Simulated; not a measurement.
# C₆H₁₄Cl₂HfO₂: a spread of methods and bases

Aim: run C₆H₁₄Cl₂HfO₂ under a spread of inputs, and see what each costs and gives.

The runs use an electronic-structure code, Gaussian basis; the settings change from run to run.

**1. The geometry**

The geometry comes from an earlier relaxation with PBE0-D4 in a triple-zeta def2 set; it is a stationary point, not always the lowest conformer. Hf takes a core potential in def2 sets; no spin-orbit term is included.

SMILES `CC(C)[O][Hf]([Cl])([Cl])[O]C(C)C`, 25 atoms, charge 0, spin multiplicity 1.

Atoms are counted from 1 here; the program's logs count them from 0.

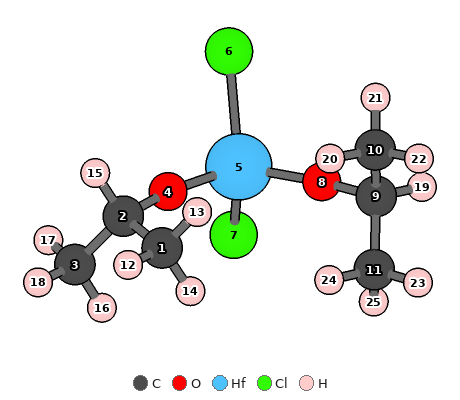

The geometry (carbon dark grey, oxygen red, hafnium blue, chlorine green, hydrogen pink); atoms are numbered from 1 in the order of the file.

**2. BLYP/def2-TZVPD**

Set apart from the defaults: multiplicity 3, restricted open-shell orbitals, atoms shaken by 0.03 Å, a point charge of 0.50 e beside it, D4 dispersion.

The input, in.yaml:

```yaml
crystal:
  periodic: [false, false, false]
  atoms:
    - {symbol: C, position_ang: [0.965178, -1.935108, 0.377735]}
    - {symbol: C, position_ang: [-0.342920, -2.138912, 1.072321]}
    - {symbol: C, position_ang: [-1.143104, -3.327510, 0.522410]}
    - {symbol: O, position_ang: [-1.093854, -1.019512, 0.928901]}
    - {symbol: Hf, position_ang: [-1.990414, 0.639829, 0.703100]}
    - {symbol: Cl, position_ang: [-2.621286, 1.668204, 2.736448]}
    - {symbol: Cl, position_ang: [-3.807057, 0.363136, -0.766191]}
    - {symbol: O, position_ang: [-0.696272, 1.794403, -0.132793]}
    - {symbol: C, position_ang: [0.367045, 2.561131, -0.800641]}
    - {symbol: C, position_ang: [1.447583, 2.661125, 0.228612]}
    - {symbol: C, position_ang: [0.824221, 1.696202, -2.097736]}
    - {symbol: H, position_ang: [1.599008, -2.926382, 0.455611]}
    - {symbol: H, position_ang: [1.468386, -1.088052, 0.734186]}
    - {symbol: H, position_ang: [0.811143, -1.838652, -0.690416]}
    - {symbol: H, position_ang: [-0.174897, -2.366929, 2.171011]}
    - {symbol: H, position_ang: [-1.477596, -3.135679, -0.530984]}
    - {symbol: H, position_ang: [-2.158866, -3.402839, 1.095594]}
    - {symbol: H, position_ang: [-0.658962, -4.289899, 0.615272]}
    - {symbol: H, position_ang: [0.017643, 3.474405, -1.072747]}
    - {symbol: H, position_ang: [1.887623, 1.639472, 0.505376]}
    - {symbol: H, position_ang: [1.176540, 3.213250, 1.094005]}
    - {symbol: H, position_ang: [2.319236, 3.233370, -0.198160]}
    - {symbol: H, position_ang: [1.618653, 2.223180, -2.571420]}
    - {symbol: H, position_ang: [1.247253, 0.714215, -1.738080]}
    - {symbol: H, position_ang: [0.016056, 1.610273, -2.713219]}
basis:
  gaussian: {orbitals: def2-TZVPD, point_charges: [{charge: 0.50, position_ang: [5.474, -0.452, -0.588]}]}
magnetization: {spin_polarized: false, initial_magnetization: 2}
hamiltonian: {xc: {name: BLYP}, dispersion: d4}
```

Run with:

```console
dft run in.yaml --threads 11 --pin off --events-out ev --progress --plain --max-ram 174080MiB --backend cuda --devices 0, --max-vram 75GiB
```

Standard output:

```text
Functional definition: BLYP
  name "BLYP"
  cite "Becke, Phys. Rev. A 38, 3098 (1988) doi:10.1103/PhysRevA.38.3098"
  cite "Lee, Yang & Parr, Phys. Rev. B 37, 785 (1988) doi:10.1103/PhysRevB.37.785"
  parameter beta = 0.0042
  parameter a = 0.04918
  parameter b = 0.132
  parameter c = 0.2533
  parameter d = 0.349
  exchange = b88_x(beta = beta)
  correlation = lyp_c(a = a, b = b, c = c, d = d)
3053 factors; their error is unknown
mean field evaluation 1: about -36847.0577 eV, gradient 1.5e2 eV
mean field evaluation 2: about -36045.2956 eV, gradient 4.7e2 eV
mean field evaluation 4: about -36867.1204 eV, gradient 1.1e2 eV
mean field evaluation 8: about -36896.9540 eV, gradient 2.0e1 eV
mean field evaluation 16: about -36898.5761 eV, gradient 4.0e-1 eV
mean field evaluation 32: about -36898.4985 eV, gradient 5.2e-4 eV
mean field evaluation 64: about -36897.3194 eV, gradient 9.1e0 eV
mean field evaluation 96: about -36897.9626 eV, gradient 7.3e0 eV
mean field evaluation 128: about -36897.8035 eV, gradient 6.3e0 eV
mean field evaluation 160: about -36898.3580 eV, gradient 1.7e-6 eV
mean field evaluation 192: about -36888.0552 eV, gradient 1.9e1 eV
mean field evaluation 224: about -36898.5487 eV, gradient 2.4e0 eV
mean field -36898.49852954 eV, -1355.9948102602 hartree, gradient 2.7e-6 eV, S^2 2.000000; 11 other end points of the search recorded, 0 dependent functions left out
reference -36898.49915390 eV, -1355.9948332049 hartree; 57, 55 occupied and 506, 508 virtual orbitals, 3053 factors
Total energy: -36899.85829096 eV, -1356.0447805705 hartree
```

It took 36 s on 1 × H100 with 11 threads of AMD EPYC 7R13, shared host.

**3. wB97/def2-mTZVP**

Set apart from the defaults: atoms shaken by 0.03 Å, a point charge of -1.00 e beside it, relativity set to none.

The input, in.yaml:

```yaml
crystal:
  periodic: [false, false, false]
  atoms:
    - {symbol: C, position_ang: [0.958324, -1.979295, 0.348035]}
    - {symbol: C, position_ang: [-0.401016, -2.146676, 1.086089]}
    - {symbol: C, position_ang: [-1.183089, -3.374411, 0.561976]}
    - {symbol: O, position_ang: [-1.108014, -0.971992, 1.055197]}
    - {symbol: Hf, position_ang: [-1.910064, 0.726366, 0.644762]}
    - {symbol: Cl, position_ang: [-2.594816, 1.665611, 2.735750]}
    - {symbol: Cl, position_ang: [-3.764377, 0.314982, -0.774550]}
    - {symbol: O, position_ang: [-0.700737, 1.870384, -0.194898]}
    - {symbol: C, position_ang: [0.385622, 2.486416, -0.791623]}
    - {symbol: C, position_ang: [1.530558, 2.648113, 0.270945]}
    - {symbol: C, position_ang: [0.823535, 1.658328, -2.003367]}
    - {symbol: H, position_ang: [1.565863, -2.906081, 0.489614]}
    - {symbol: H, position_ang: [1.531778, -1.124325, 0.738159]}
    - {symbol: H, position_ang: [0.775904, -1.854676, -0.725230]}
    - {symbol: H, position_ang: [-0.154964, -2.363973, 2.148601]}
    - {symbol: H, position_ang: [-1.360646, -3.185204, -0.496988]}
    - {symbol: H, position_ang: [-2.136244, -3.431408, 1.067339]}
    - {symbol: H, position_ang: [-0.634841, -4.264523, 0.652711]}
    - {symbol: H, position_ang: [0.057891, 3.504801, -1.113306]}
    - {symbol: H, position_ang: [1.866557, 1.642890, 0.517283]}
    - {symbol: H, position_ang: [1.145632, 3.209189, 1.065463]}
    - {symbol: H, position_ang: [2.358794, 3.235687, -0.208967]}
    - {symbol: H, position_ang: [1.704852, 2.299843, -2.505007]}
    - {symbol: H, position_ang: [1.193430, 0.773523, -1.718590]}
    - {symbol: H, position_ang: [-0.002144, 1.621758, -2.692840]}
basis:
  gaussian: {orbitals: def2-mTZVP, point_charges: [{charge: -1.00, position_ang: [7.066, 0.796, 0.549]}]}
hamiltonian: {xc: {name: wB97}, pseudopotentials: {relativity: none}}
output: {forces: true}
```

The command is unchanged.

Standard output, cut to the lines that bear on the results:

```text
Functional definition: wB97
  name "wB97"
  cite "Chai & Head-Gordon, J. Chem. Phys. 128, 084106 (2008) doi:10.1063/1.2834918"
  cite "Becke, J. Chem. Phys. 107, 8554 (1997) doi:10.1063/1.475007"
[...]
  # The coefficients of nought are those of the uniform gas.
[...]
      + integral(e_c_pw_opposite_spin*poly(b97_u_opposite, 1, cos1, cos2, cos3, cos4))
2810 factors; their error is unknown
984 factors; integrals over basis functions are off by at most 1.2e-5 eV
[...]
mean field -36906.54911467 eV, -1356.2906638068 hartree, gradient 3.6e-5 eV, S^2 0.000000; 0 other end points of the search recorded, 0 dependent functions left out
[...]
reference -36906.54909766 eV, -1356.2906631817 hartree; 56, 56 occupied and 228, 228 virtual orbitals, 2810 factors
Total energy: -36906.54909766 eV, -1356.2906631817 hartree
[...]
Atom 15 at    -1.360646    -3.185204    -0.496988 Å, force    -0.233858    -0.195309    -0.229027 eV/Å
Atom 16 at    -2.136244    -3.431408     1.067339 Å, force    -0.345373    -0.217564     0.193111 eV/Å
Atom 17 at    -0.634841    -4.264523     0.652711 Å, force     0.854326    -1.292529     0.336924 eV/Å
Atom 18 at     0.057891     3.504801    -1.113306 Å, force     0.186962    -0.592443     0.059897 eV/Å
Atom 19 at     1.866557     1.642890     0.517283 Å, force     0.252118     0.086725     0.446405 eV/Å
Atom 20 at     1.145632     3.209189     1.065463 Å, force    -0.446092     0.614740     1.631121 eV/Å
Atom 21 at     2.358794     3.235687    -0.208967 Å, force    -0.529002    -0.685915     0.550708 eV/Å
Atom 22 at     1.704852     2.299843    -2.505007 Å, force    -1.900506    -1.660940     0.870933 eV/Å
Atom 23 at     1.193430     0.773523    -1.718590 Å, force     1.324488    -3.702233     0.977096 eV/Å
Atom 24 at    -0.002144     1.621758    -2.692840 Å, force    -0.267384    -0.408006    -0.476845 eV/Å
Dipole moment:     1.220888    -0.136874    -0.324072 e Å
```

Run time: 3.6 s. Hardware: 1 × H100 with 11 threads of AMD EPYC 7R13, shared host.

Largest force 6.389 eV/Å, dipole 6.10 D.

**4. LC-wPBE/def2-mTZVPP**

Options: charge +1, multiplicity 2, atoms shaken by 0.03 Å.

The input, in.yaml:

```yaml
crystal:
  periodic: [false, false, false]
  atoms:
    - {symbol: C, position_ang: [0.957876, -2.032412, 0.377258]}
    - {symbol: C, position_ang: [-0.356590, -2.180001, 1.102283]}
    - {symbol: C, position_ang: [-1.153260, -3.370590, 0.521820]}
    - {symbol: O, position_ang: [-1.128575, -0.949526, 0.974623]}
    - {symbol: Hf, position_ang: [-1.904901, 0.620881, 0.712374]}
    - {symbol: Cl, position_ang: [-2.601762, 1.637531, 2.682304]}
    - {symbol: Cl, position_ang: [-3.744559, 0.307402, -0.782491]}
    - {symbol: O, position_ang: [-0.674718, 1.820735, -0.141481]}
    - {symbol: C, position_ang: [0.388681, 2.486032, -0.809063]}
    - {symbol: C, position_ang: [1.527100, 2.663582, 0.172111]}
    - {symbol: C, position_ang: [0.825306, 1.696102, -2.066571]}
    - {symbol: H, position_ang: [1.553990, -2.875048, 0.554354]}
    - {symbol: H, position_ang: [1.455057, -1.155217, 0.741095]}
    - {symbol: H, position_ang: [0.749654, -1.876786, -0.740446]}
    - {symbol: H, position_ang: [-0.165499, -2.344981, 2.139676]}
    - {symbol: H, position_ang: [-1.398988, -3.116811, -0.497760]}
    - {symbol: H, position_ang: [-2.115690, -3.405658, 1.039889]}
    - {symbol: H, position_ang: [-0.589844, -4.274073, 0.607959]}
    - {symbol: H, position_ang: [0.050640, 3.501216, -1.087308]}
    - {symbol: H, position_ang: [1.915907, 1.719259, 0.577027]}
    - {symbol: H, position_ang: [1.153420, 3.209530, 1.053657]}
    - {symbol: H, position_ang: [2.346527, 3.227909, -0.230332]}
    - {symbol: H, position_ang: [1.611798, 2.218577, -2.548130]}
    - {symbol: H, position_ang: [1.209020, 0.710845, -1.727292]}
    - {symbol: H, position_ang: [0.005746, 1.649324, -2.733547]}
basis:
  gaussian: {orbitals: def2-mTZVPP}
total_charge: 1
magnetization: {spin_polarized: true, initial_magnetization: 1}
hamiltonian: {xc: {name: LC-wPBE}}
```

Launched as before.

Standard output, cut to the lines that bear on the results:

```text
Functional definition: LC-wPBE
  name "LC-wPBE"
  cite "Vydrov & Scuseria, J. Chem. Phys. 125, 234109 (2006) doi:10.1063/1.2409292"
  cite "Heyd & Scuseria, J. Chem. Phys. 120, 7274 (2004) doi:10.1063/1.1668634"
  cite "Ernzerhof & Perdew, J. Chem. Phys. 109, 3313 (1998) doi:10.1063/1.476928"
  cite "Perdew, Burke & Ernzerhof, Phys. Rev. Lett. 77, 3865 (1996) doi:10.1103/PhysRevLett.77.3865"
  parent pbe
[...]
3070 factors; their error is unknown
1044 factors; integrals over basis functions are off by at most 2.0e-5 eV
[...]
mean field -36885.37547771 eV, -1355.5125470004 hartree, gradient 6.1e-6 eV, S^2 0.756499; 4 other end points of the search recorded, 0 dependent functions left out
reference -36885.37547772 eV, -1355.5125470008 hartree; 56, 55 occupied and 266, 267 virtual orbitals, 3070 factors
Total energy: -36885.37547772 eV, -1355.5125470008 hartree
```

Run time: 7 s. Hardware: 1 × H100 with 11 threads of AMD EPYC 7R13, shared host.

⟨S²⟩ 0.756.

**5. r2SCAN50/def2-TZVPD**

This run has coordinates scaled by 0.96, the search for lower states set to off.

The input, in.yaml:

```yaml
crystal:
  periodic: [false, false, false]
  atoms:
    - {symbol: C, position_ang: [0.918530, -1.917027, 0.336014]}
    - {symbol: C, position_ang: [-0.342549, -2.087108, 1.040923]}
    - {symbol: C, position_ang: [-1.127233, -3.196585, 0.522824]}
    - {symbol: O, position_ang: [-1.066544, -0.951175, 0.959766]}
    - {symbol: Hf, position_ang: [-1.850553, 0.654264, 0.638875]}
    - {symbol: Cl, position_ang: [-2.473494, 1.579123, 2.619621]}
    - {symbol: Cl, position_ang: [-3.621955, 0.329061, -0.747510]}
    - {symbol: O, position_ang: [-0.660238, 1.755065, -0.178379]}
    - {symbol: C, position_ang: [0.379118, 2.388686, -0.761335]}
    - {symbol: C, position_ang: [1.451460, 2.557264, 0.206821]}
    - {symbol: C, position_ang: [0.801501, 1.650239, -1.941121]}
    - {symbol: H, position_ang: [1.514716, -2.773856, 0.434848]}
    - {symbol: H, position_ang: [1.450619, -1.099700, 0.720457]}
    - {symbol: H, position_ang: [0.744490, -1.752644, -0.686040]}
    - {symbol: H, position_ang: [-0.144808, -2.253554, 2.062532]}
    - {symbol: H, position_ang: [-1.342948, -3.046886, -0.493097]}
    - {symbol: H, position_ang: [-2.032036, -3.282943, 1.043657]}
    - {symbol: H, position_ang: [-0.599740, -4.097450, 0.621824]}
    - {symbol: H, position_ang: [0.032366, 3.338514, -1.057332]}
    - {symbol: H, position_ang: [1.816923, 1.621481, 0.511295]}
    - {symbol: H, position_ang: [1.108043, 3.072159, 1.052207]}
    - {symbol: H, position_ang: [2.244564, 3.099957, -0.212768]}
    - {symbol: H, position_ang: [1.569291, 2.161322, -2.439989]}
    - {symbol: H, position_ang: [1.159523, 0.702193, -1.667786]}
    - {symbol: H, position_ang: [0.000486, 1.526465, -2.605217]}
basis:
  gaussian: {orbitals: def2-TZVPD}
hamiltonian: {xc: {name: r2SCAN50}}
scf: {lower_state_search: off}
output: {forces: true}
```

Launched as before.

Standard output, cut to the lines that bear on the results:

```text
Functional definition: r2SCAN50
  name "r2SCAN50"
  cite "Bursch, Neugebauer, Ehlert & Grimme, J. Chem. Phys. 156, 134105 (2022) doi:10.1063/5.0086040"
  cite "Furness, Kaplan, Ning, Perdew & Sun, J. Phys. Chem. Lett. 11, 8208 (2020) doi:10.1021/acs.jpclett.0c02405"
  cite "Furness, Kaplan, Ning, Perdew & Sun, J. Phys. Chem. Lett. 11, 9248 (2020) doi:10.1021/acs.jpclett.0c03077"
  parent r2scan
[...]
3640 factors; their error is unknown
[...]
mean field -36897.77204162 eV, -1355.9681123213 hartree, gradient 5.2e-6 eV, S^2 0.000000; 0 other end points of the search recorded, 0 dependent functions left out
[...]
reference -36897.77206220 eV, -1355.9681130777 hartree; 56, 56 occupied and 507, 507 virtual orbitals, 3640 factors
Total energy: -36897.77206220 eV, -1355.9681130777 hartree
Atom 0 at     0.918530    -1.917027     0.336014 Å, force     0.443594    -0.053480    -0.122980 eV/Å
[...]
Atom 17 at    -0.599740    -4.097450     0.621824 Å, force     0.643939    -1.223492     0.096390 eV/Å
Atom 18 at     0.032366     3.338514    -1.057332 Å, force    -0.378928     1.305291    -0.436836 eV/Å
Atom 19 at     1.816923     1.621481     0.511295 Å, force     0.504002    -1.229587     0.419993 eV/Å
Atom 20 at     1.108043     3.072159     1.052207 Å, force    -0.416459     0.686325     1.146135 eV/Å
Atom 21 at     2.244564     3.099957    -0.212768 Å, force     1.082938     0.706436    -0.495123 eV/Å
Atom 22 at     1.569291     2.161322    -2.439989 Å, force     1.019094     0.621960    -0.702511 eV/Å
Atom 23 at     1.159523     0.702193    -1.667786 Å, force     0.481874    -1.264393     0.338335 eV/Å
Atom 24 at     0.000486     1.526465    -2.605217 Å, force    -1.040273    -0.185099    -0.915738 eV/Å
Dipole moment:     0.812197    -0.223247    -0.222632 e Å
Checks for a lower state left out: stability, starts, cluster_reference, orbital_swaps, neighbouring_geometries, increment
```

Run time: 3.8 s. Hardware: 1 × H100 with 11 threads of AMD EPYC 7R13, shared host.

Largest force 1.885 eV/Å, dipole 4.18 D.

**6. SPW92/def2-TZVPP**

Options: atoms shaken by 0.15 Å, high accuracy, the search for lower states set to light.

The input, in.yaml:

```yaml
crystal:
  periodic: [false, false, false]
  atoms:
    - {symbol: C, position_ang: [1.020472, -1.957643, 0.319860]}
    - {symbol: C, position_ang: [-0.178913, -2.022091, 0.684414]}
    - {symbol: C, position_ang: [-1.080944, -3.267925, 0.696477]}
    - {symbol: O, position_ang: [-1.157130, -1.167060, 1.169720]}
    - {symbol: Hf, position_ang: [-1.983016, 0.728463, 0.828448]}
    - {symbol: Cl, position_ang: [-2.584703, 1.476010, 2.478663]}
    - {symbol: Cl, position_ang: [-3.759936, 0.390587, -0.788333]}
    - {symbol: O, position_ang: [-0.910099, 1.718111, -0.379675]}
    - {symbol: C, position_ang: [0.471863, 2.571936, -0.896984]}
    - {symbol: C, position_ang: [1.556623, 2.790630, 0.353116]}
    - {symbol: C, position_ang: [0.872502, 1.845859, -1.980479]}
    - {symbol: H, position_ang: [1.620435, -2.716051, 0.597877]}
    - {symbol: H, position_ang: [1.725068, -1.000795, 0.740879]}
    - {symbol: H, position_ang: [0.840974, -2.077657, -0.602113]}
    - {symbol: H, position_ang: [0.012540, -2.504896, 1.992237]}
    - {symbol: H, position_ang: [-1.457983, -2.995389, -0.360099]}
    - {symbol: H, position_ang: [-2.270658, -3.257521, 0.929180]}
    - {symbol: H, position_ang: [-0.473624, -4.411274, 0.528409]}
    - {symbol: H, position_ang: [-0.117747, 3.562937, -0.981759]}
    - {symbol: H, position_ang: [2.057327, 1.427636, 0.647411]}
    - {symbol: H, position_ang: [1.384186, 3.045085, 1.324723]}
    - {symbol: H, position_ang: [2.416128, 2.857174, 0.031142]}
    - {symbol: H, position_ang: [1.558333, 2.267259, -2.528942]}
    - {symbol: H, position_ang: [1.345005, 0.637519, -1.694827]}
    - {symbol: H, position_ang: [0.036326, 1.299315, -2.908163]}
basis:
  gaussian: {orbitals: def2-TZVPP}
hamiltonian: {xc: {name: SPW92}}
accuracy: high
scf: {lower_state_search: light}
output: {forces: true}
```

Same command.

Standard output, cut to the lines that bear on the results:

```text
Functional definition: SPW92
  name "SPW92"
  cite "Dirac, Proc. Camb. Phil. Soc. 26, 376 (1930) doi:10.1017/S0305004100016108"
  cite "Slater, Phys. Rev. 81, 385 (1951) doi:10.1103/PhysRev.81.385"
  cite "Perdew & Wang, Phys. Rev. B 45, 13244 (1992) doi:10.1103/PhysRevB.45.13244"
[...]
10537 factors; integrals over basis functions are off by at most 8.6e-6 eV
[...]
mean field -36720.01714944 eV, -1349.4357405205 hartree, gradient 5.4e-8 eV, S^2 0.000000; 0 other end points of the search recorded, 0 dependent functions left out
[...]
reference -36720.01715540 eV, -1349.4357407393 hartree; 56, 56 occupied and 528, 528 virtual orbitals, 10537 factors
Total energy: -36720.01715540 eV, -1349.4357407393 hartree
Atom 0 at     1.020472    -1.957643     0.319860 Å, force    10.285745     6.473277     1.546598 eV/Å
[...]
Atom 15 at    -1.457983    -2.995389    -0.360099 Å, force     0.078241    -1.349233    -0.663445 eV/Å
Atom 16 at    -2.270658    -3.257521     0.929180 Å, force     3.070989     0.007675     1.224797 eV/Å
Atom 17 at    -0.473624    -4.411274     0.528409 Å, force    -1.935922     3.186214     0.699761 eV/Å
Atom 18 at    -0.117747     3.562937    -0.981759 Å, force     1.100096    -1.143151    -0.517518 eV/Å
Atom 19 at     2.057327     1.427636     0.647411 Å, force    -1.907281     2.892111    -0.675150 eV/Å
Atom 20 at     1.384186     3.045085     1.324723 Å, force    -1.227979     1.481956     2.488124 eV/Å
Atom 21 at     2.416128     2.857174     0.031142 Å, force     9.028804     2.254489    -3.721679 eV/Å
Atom 22 at     1.558333     2.267259    -2.528942 Å, force     4.233169     2.536255    -3.256333 eV/Å
Atom 23 at     1.345005     0.637519    -1.694827 Å, force    -1.018680     3.470916    -0.233285 eV/Å
Atom 24 at     0.036326     1.299315    -2.908163 Å, force     1.780105     2.301177     2.958551 eV/Å
Dipole moment:     0.998207     0.540028     0.054976 e Å
```

It took 11 s on 1 × H100 with 11 threads of AMD EPYC 7R13, shared host; peak host memory 2.8 GiB.

Largest force 20.626 eV/Å, dipole 5.46 D.

[end of part 1 of 2]
